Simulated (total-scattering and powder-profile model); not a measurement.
# Peak widths in the powder pattern of NaGaCl₄: size and strain

NaGaCl₄, orthorhombic, space group P2₁2₁2₁ (No. 19), with a = 6.176 Å, b = 9.803 Å and c = 10.262 Å (computed by DFT). The lines were simulated for Cu Kα₁ and Kα₂ radiation with everything equal but the crystallites: large ones, ones of 50 nm and 30 nm, and ones with a microstrain of 0.4 %. The left panel shows the shape that the simulation gives one line, without its neighbours; the right one shows the widths of all lines. All widths are those of the Kα₁ line alone; the Kα₂ line beside it widens the peak that is measured.

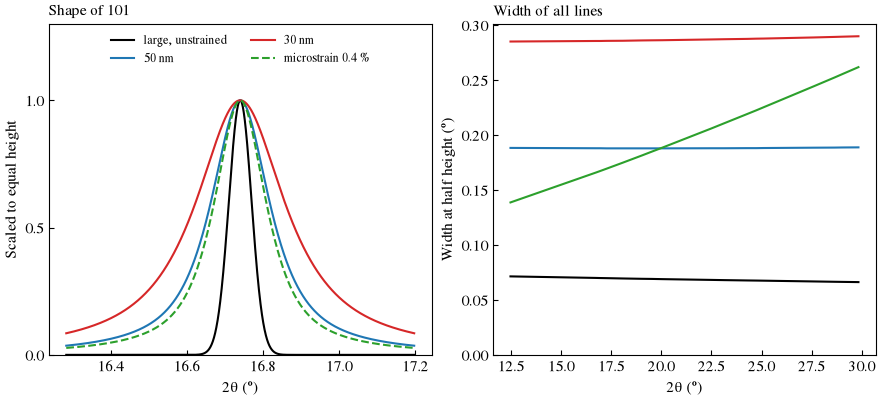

(101) at 16.7° is 0.070° wide for large, unstrained crystallites, which is the instrument's share, and 0.286° for crystallites of 30 nm. Scherrer's formula D = 0.9λ/(β cos θ), with the difference of 0.216° as β, gives 37 nm against the 30 nm put in; the two widths don't simply add, since the instrument's part is Gaussian and that of the size Lorentzian. Microstrain, a spread of the lattice constants, broadens lines by 4ε tan θ and so acts most at high angles (0.139° to 0.262° wide over this range at 0.4 %), while the size broadens them by 1/cos θ, nearly evenly at low angles. That difference tells the two apart. The structure is taken as given: this run doesn't tell whether it is the form that the compound takes at room conditions.
